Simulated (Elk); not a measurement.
Bi

```
Bi
1.0
     3.96286    0.00000    0.00000
     0.00000    3.96286    0.00000
     0.00000    0.00000    3.96286
Bi
2
Direct
  0.00000 0.00000 0.00000
  0.50000 0.50000 0.50000
```

Space group Im-3m; a structure from a database of computed crystals, not necessarily the ambient phase.

Level of theory: Elk 11.2.3 (patched build), Elk Kohn-Sham DFT of a periodic cell, PBE, APW+lo with extra local orbitals.

Q: What will maps of the electron density and electron localisation function show?

A: Bi–Bi (3.43 Å): the density is about 0.16 e/Å³ at the midpoint; the ELF is about 0.30 at the midpoint; no shared electron pair shows on this line.

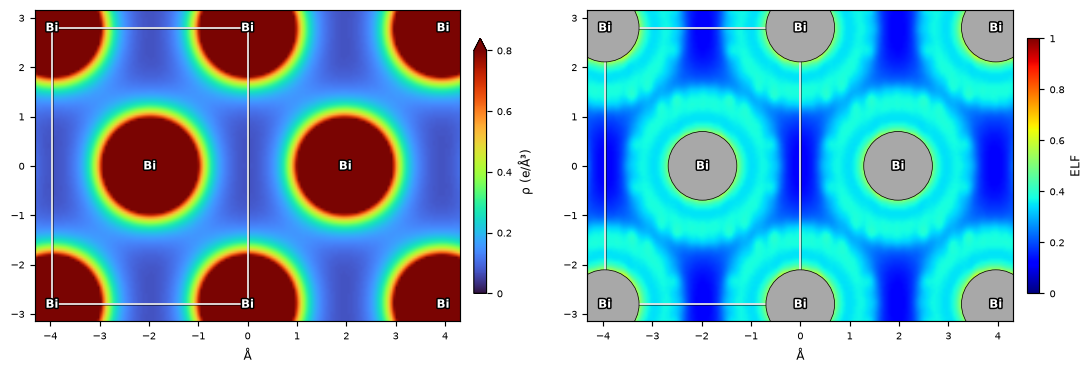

Computed electron density and electron localisation function on the (110) plane of the conventional cell, in this order. Grey discs cover the atomic cores in the ELF map. 

The calculation treats all electrons.

Cost: the PBE single point behind this took 18 s of wall time on 4 threads of Arm Neoverse N1. Command: `OMP_NUM_THREADS=4 elk`. The host was shared with other jobs, which can slow a run.
